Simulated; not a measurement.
## WSeS (model structure): what the settings do to the optical spectrum

Aim: to see which settings the spectrum of WSeS (model structure) depends on, and what each costs. The cell was made here by substitution or stacking, whether or not such a phase is known.

Method: DFT, PBE, plane-wave PAW, default files, scalar-relativistic, independent-particle optical response without local fields.

## Step 1: Set-up

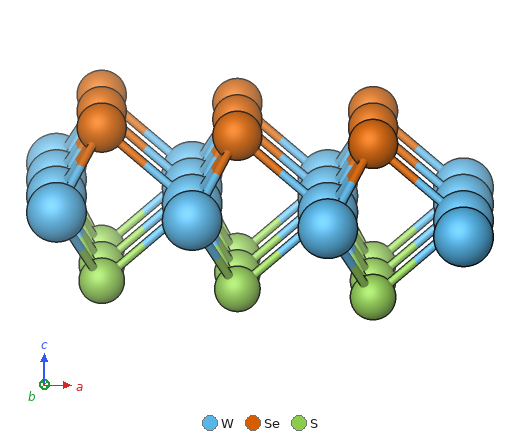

The starting structure, seen nearly edge on (tungsten blue, selenium orange, sulfur green). 3×3×1 cells are drawn. Bonds to atoms that aren't drawn are left out. Some periodic images of atoms are drawn too.

The cell holds 3 atoms: 1 W, 1 Se and 1 S. Its edges and angles: a = 3.295 Å, b = 3.295 Å, c = 30.277 Å, α = 90.0°, β = 90.0°, γ = 120.0°. The S of the upper face replaced by Se in a single layer of WS2. Vacuum lies along c. The height across the vacuum is the one that the program set for its solve, not the one typed.

As a file:

```cif
data_structure
_symmetry_space_group_name_H-M 'P 1'
_symmetry_Int_Tables_number 1
_cell_length_a 3.2954
_cell_length_b 3.2954
_cell_length_c 30.2768
_cell_angle_alpha 90.000
_cell_angle_beta 90.000
_cell_angle_gamma 120.000
_cell_volume 284.75
loop_
_atom_site_label
_atom_site_type_symbol
_atom_site_fract_x
_atom_site_fract_y
_atom_site_fract_z
_atom_site_occupancy
W1 W 0.00000 0.00000 0.31584 1
Se2 Se 0.33333 0.66667 0.36932 1
S3 S 0.33333 0.66667 0.26236 1
```

## Step 2: Relaxation

The structure was built or cut out here, so it is relaxed before any spectrum is computed.

This step: DFT, PBE, plane-wave PAW, default files, scalar-relativistic, relaxation.

Input file input.yaml:

```yaml
crystal:
  lattice:
    - [3.29540323, 0.0, 0.0]
    - [-1.64770161, 2.85390291, 0.0]
    - [0.0, 0.0, 19.125]
  atoms:
    - { symbol: W, position: [0.0, 0.0, 0.5] }
    - { symbol: Se, position: [0.33333333, 0.66666667, 0.58466425] }
    - { symbol: S, position: [0.33333333, 0.66666667, 0.41533575] }
  periodic: [true, true, false]
kpoints:
  mp_grid: { grid: [9, 9, 1] }
scf:
  occupations: { method: fermi_dirac, width: 0.05 }
hamiltonian:
  xc: pbe
  pseudopotentials: { kind: paw }
output:
  forces: true
  stress: true
relax:
  f_tol: 0.02
  max_steps: 50
  cell: {}
```

The run is started by

```bash
$ dft run input.yaml --threads 4 --pin off --max-ram 8192MiB --backend cpu --events-out ev --progress --plain --runs-dir out
```

Numbers of over 12 decimals in the logs are rounded to 6 here.

Log:

```text
[...]
F+E_penalty+E_count = -16758.01820892 eV   max|allowed force component| = 4.785e-3 eV/Å   (the final SCF, on the basis selected at the relaxed cell)
  cell:  # Å, volume = 277.2754 Å³
    - [3.251885, -2.8486300366872195e-9, 0]
    - [-1.625943, 2.816215, 0]
    - [0, 0, 30.276815125]
  atoms:
    - { symbol: W, position: [-7.553424982797272e-17, -2.5431313850943746e-17, 0.313901] }
    - { symbol: Se, position: [0.333333, 0.666667, 0.370483] }
    - { symbol: S, position: [0.333333, 0.666667, 0.263124] }
[key lines of the parts left out:]
SCF converged after 7 iterations
Free energy (F): -16758.018209 eV
Fermi energy:    -4.570881 eV
P = ½ c Tr σ = 0.0282 N/m
```

Elapsed: 11 s, on 4 threads of Arm Neoverse V2, shared host; peak memory 0.56 GiB; 39 s of CPU time.

With the open boundary the program solves in a cell lengthened to 30.3 Å along the normal; volumes below are of that cell.

Step by step:

```tsv
step	energy less that of the first step (eV)	largest force component (eV/Å)	volume (Å³)
1	0.0000	2.4902	284.75
2	-0.0758	1.6478	275.50
3	-0.1257	0.0878	278.00
4	-0.1262	0.0449	277.46
5	-0.1263	0.0049	277.28
6*	-0.1260	0.0048	277.28
```

Relaxation steps marked * repeat the geometry before them on a plane-wave basis chosen anew for their cell, so energy and pressure can jump there.

The run keeps the 6 symmetry operations that it works with, so distortions that break them were not tested.

```tsv
cell as run	before	after	change
a (Å)	3.295	3.252	-1.3 %
b (Å)	3.295	3.252	-1.3 %
```

The atoms that moved most (Å, along periodic axes as changes of fractional coordinates times the final cell, across vacuum about the mean position):

```tsv
atom	dx	dy	dz	length
W1	0.000	0.000	-0.059	0.059
Se2	0.000	0.000	0.035	0.035
S3	0.000	0.000	0.023	0.023
```

Final coordinates:

```xyz
3
Lattice="3.2519 0.0000 0.0000 -1.6259 2.8162 0.0000 0.0000 0.0000 30.2768" Properties=species:S:1:pos:R:3
W     0.0000    0.0000    9.5039
Se    0.0000    1.8775   11.2170
S     0.0000    1.8775    7.9666
```

The relaxation ends with a largest force component of 0.0048 eV/Å.

## Step 3: Spectrum

The spectrum is a sum over vertical transitions between filled and empty bands at the fixed density, so many empty bands are needed.

This step: DFT, PBE, plane-wave PAW, default files, scalar-relativistic, independent-particle optical response without local fields.

Input file input.yaml:

```yaml
crystal:
  lattice:
    - [3.2518854072, -2.8e-09, 0.0]
    - [-1.6259427011, 2.8162153742, 0.0]
    - [0.0, 0.0, 30.276815125]
  atoms:
    - { symbol: W, position: [0.0, 0.0, 0.3139007477] }
    - { symbol: Se, position: [0.3333333333, 0.6666666667, 0.3704825065] }
    - { symbol: S, position: [0.3333333333, 0.6666666667, 0.2631239351] }
  periodic: [true, true, false]
kpoints:
  mp_grid: { grid: [9, 9, 1] }
scf:
  occupations: { method: fixed }
hamiltonian:
  xc: pbe
  pseudopotentials: { kind: paw }
output:
  optics:
    e_range: [0, 15]
    de: 0.05
    sigma: 0.1
    nscf_kmesh: { grid: [18, 18, 1] }
    bands: { spectra_wanted_up_to: 15 }
```

Log:

```text
[...]
Crystal: 3 atoms, lattice volume = 277.275 Å³
Basis set: ecut = 420 eV, 5525 PW (Γ)
Bands: 22, of which v1, the nominal top of the filled ones, is band 18 counted from 1 (17 counted from 0)
[...]
k-points: 12 of 81 (time reversal used)
[...]
SCF 1 converged in 13 iterations: F = -16758.018199 eV  dr2 = 1.19e-12
[...]
SCF converged after 13 iterations
Free energy (F): -16758.018199 eV
[...]
Fermi energy:    -5.423485 eV
[...]
(head of the table of spectra)
# eps_inf(xx yy zz) = 3.965872 3.965872 2.565412
# eps_inf_bands = all
# eps_inf_summed_bands(xx yy zz) = 3.953362 3.953362 2.553916
# eps_inf_completed(xx yy zz) = 3.965872 3.965872 2.565412
# k_sum = mesh_cells
# eps2_relative_error = 0.0011
# eps_inf_relative_error = 0.0038
# f_sum_n_eff(xx yy zz) = 22.385475 22.385475 22.593940 of n_electrons = 36.000000
# f_sum_n_eff_momentum_only(xx yy zz) = 21.438601 21.438601 21.611145
# n_bands = 69
# n_bands_set_by = photon_energy
# valid_up_to_ev = 21.875648
# evaluated_top_ev = 99.500000
# all_electron_strengths = true
# band_completion = completed
# lanczos_steps = 7
# wanted_up_to_ev = 15.000000
# change_inside_cells = 0.0002 (estimated)
```

Elapsed: 63 s, on 4 threads; peak memory 1.4 GiB.

This step gave:

| Quantity | Value |
| --- | --- |
| static polarisability along x | 7.146 Å |
| onset (0.5 % absorbance, or the direct gap if higher) | 1.699 eV |
| strongest absorbance peak | 4.020 eV |
| peak absorbance | 20.63 % |
| least direct gap on the mesh | 1.699 eV |
| bands summed | 69 |
| spectra valid up to | 21.88 eV |
| program's estimate of the k-sum error in Im epsilon | 0.11 % |
| electrons in the f-sum | 22.39 |

The absorbance of the free sheet, E ∥ x or y has structure finer than the step of the table below, so its rows give means over 0.5 eV, whole bins alone (the curve runs from 0 to 15 eV). Peaks (eV: height): 3.05: 20.3, 4.00: 20.6, 5.35: 17.9, 6.40: 18.9, 7.05: 18.1, 8.20: 11.2, 10.90: 14.9.

The absorbance of the free sheet, E ∥ x or y by photon energy; means over each step:

```tsv
photon energy (eV)	absorbance of the free sheet, E ∥ x or y (%)
1.0	0
1.5	0.545
2.0	4.24
2.5	11.8
3.0	17.2
3.5	14.8
4.0	18.5
4.5	16.5
5.0	13.8
5.5	16.6
6.0	15.0
6.5	16.3
7.0	14.9
7.5	8.64
8.0	10.5
8.5	9.14
9.0	9.96
9.5	11.5
10.0	12.2
10.5	13.2
11.0	13.8
11.5	11.7
12.0	10.5
12.5	10.8
13.0	9.42
13.5	7.84
14.0	7.85
14.5	7.33
```

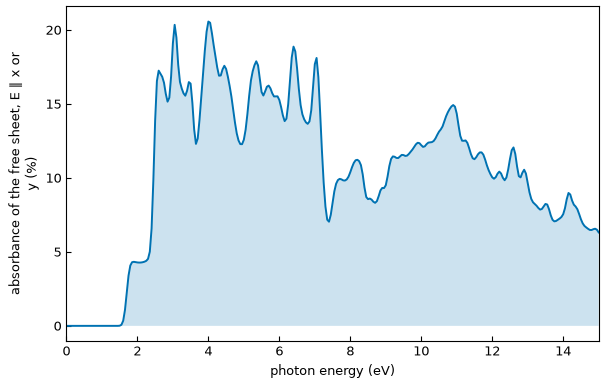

Absorbance of the free sheet, E ∥ x or y, plotted against photon energy.

## Step 4: Settings drawn wide

A setting or two is moved away from the usual value to see whether the spectrum cares.

input.yaml: that of step 3 with these lines changed.

```diff
@@ -17,2 +17,3 @@
   pseudopotentials: { kind: paw }
+  hubbard: { sites: [{ species: W, l: d, u_eff: 1.0 }], double_counting: fll }
 output:
```

Log:

```text
[...]
Crystal: 3 atoms, lattice volume = 277.275 Å³
Basis set: ecut = 420 eV, 5525 PW (Γ)
Bands: 22, of which v1, the nominal top of the filled ones, is band 18 counted from 1 (17 counted from 0)
[...]
k-points: 12 of 81 (time reversal used)
[...]
SCF 1 converged in 14 iterations: F = -16756.775215 eV  dr2 = 2.09e-12
[...]
SCF converged after 14 iterations
Free energy (F): -16756.775215 eV
[...]
Fermi energy:    -5.439599 eV
[...]
(head of the table of spectra)
# eps_inf(xx yy zz) = 3.966837 3.966837 2.566482
# eps_inf_bands = all
# eps_inf_summed_bands(xx yy zz) = 3.954342 3.954342 2.554982
# eps_inf_completed(xx yy zz) = 3.966837 3.966837 2.566482
# k_sum = mesh_cells
# eps2_relative_error = 0.0011
# eps_inf_relative_error = 0.0038
# f_sum_n_eff(xx yy zz) = 22.389390 22.389390 22.599405 of n_electrons = 36.000000
# f_sum_n_eff_momentum_only(xx yy zz) = 21.439126 21.439126 21.604064
# n_bands = 69
# n_bands_set_by = photon_energy
# valid_up_to_ev = 21.893473
# evaluated_top_ev = 99.500000
# all_electron_strengths = true
# band_completion = completed
# lanczos_steps = 7
# wanted_up_to_ev = 15.000000
# change_inside_cells = 0.0002 (estimated)
```

Elapsed: 72 s, on 4 threads; peak memory 1.4 GiB.

This step gave:

```
static polarisability along x                         : 7.148 Å
onset (0.5 % absorbance, or the direct gap if higher) : 1.663 eV
strongest absorbance peak                             : 4.026 eV
peak absorbance                                       : 20.80 %
least direct gap on the mesh                          : 1.663 eV
spectra valid up to                                   : 21.89 eV
```

The absorbance of the free sheet has structure finer than the step of the table below, so its rows give means over 0.5 eV, whole bins alone (the curve runs from 0 to 15 eV). Peaks (eV: height): base run 3.05: 20.3, 4.00: 20.6, 5.35: 17.9, 6.40: 18.9, 7.05: 18.1, 8.20: 11.2, 10.90: 14.9; settings drawn wide 2.65: 17.7, 3.10: 20.2, 4.05: 20.7, 5.40: 18.1, 6.40: 18.8, 7.00: 18.1, 10.90: 15.0.

The runs together. Table of absorbance of the free sheet by photon energy; means over each step:

```tsv
photon energy (eV)	base run (%)	settings drawn wide (%)
1.0	0	0
1.5	0.545	0.800
2.0	4.24	4.25
2.5	11.8	11.5
3.0	17.2	16.9
3.5	14.8	15.0
4.0	18.5	18.3
4.5	16.5	16.6
5.0	13.8	13.7
5.5	16.6	16.6
6.0	15.0	15.0
6.5	16.3	16.4
7.0	14.9	14.9
7.5	8.64	8.56
8.0	10.5	10.4
8.5	9.14	9.24
9.0	9.96	9.93
9.5	11.5	11.5
10.0	12.2	12.3
10.5	13.2	13.2
11.0	13.8	13.8
11.5	11.7	11.8
12.0	10.5	10.4
12.5	10.8	10.8
13.0	9.42	9.47
13.5	7.84	7.86
14.0	7.85	7.89
14.5	7.33	7.28
```

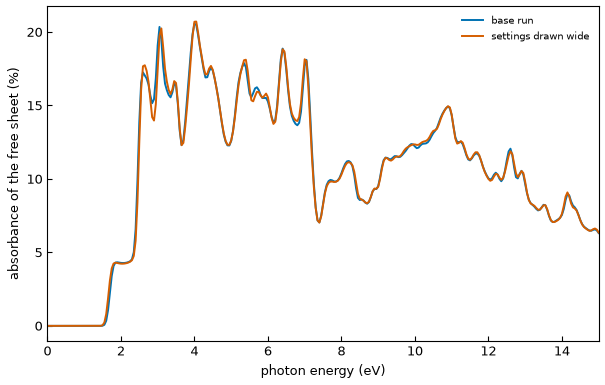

Absorbance of the free sheet against photon energy.

The static polarisability stays at 7.15 Å, the least direct gap goes from 1.70 to 1.66 eV, the onset goes from 1.70 to 1.66 eV and the strongest peak hardly moves (4.020 to 4.026 eV), at about the same cost.

## Step 5: What came out

| Item | Value |
| --- | --- |
| static polarisability along x | 7.15 Å |
| onset (0.5 % absorbance, or the direct gap if higher) | 1.70 eV |
| strongest absorbance peak | 4.02 eV |
| peak absorbance | 20.6 % |

What this shows: The static polarisability changes by under 1 % in “settings drawn wide”. Lines 0.1 eV wide carry a tail of absorption under the direct gap, past the threshold already at 1.61 eV. Excitons and phonon-assisted transitions are missing, and so are local fields; PBE gaps are as a rule too small, which pulls the onset down and the polarisability up. In the base run ε includes the program's bounded estimate of what the bands above those summed add. Spin-orbit coupling is left out although heavy atoms are present. In the base run the cell is 30.3 Å high, and the in-plane polarisability is (ε − 1) times that height over 4π; a run in another cell uses its own height.

[Logs are printed without paths, hosts, clocks, repeated set-up lines and the standing remarks that a program may print on its own settings, such as how far it seeks lower states.]

[Hosts, paths, dates, database ids (printed as entryN), source tags and the programs' standing remarks are cut or masked in the printed files.]
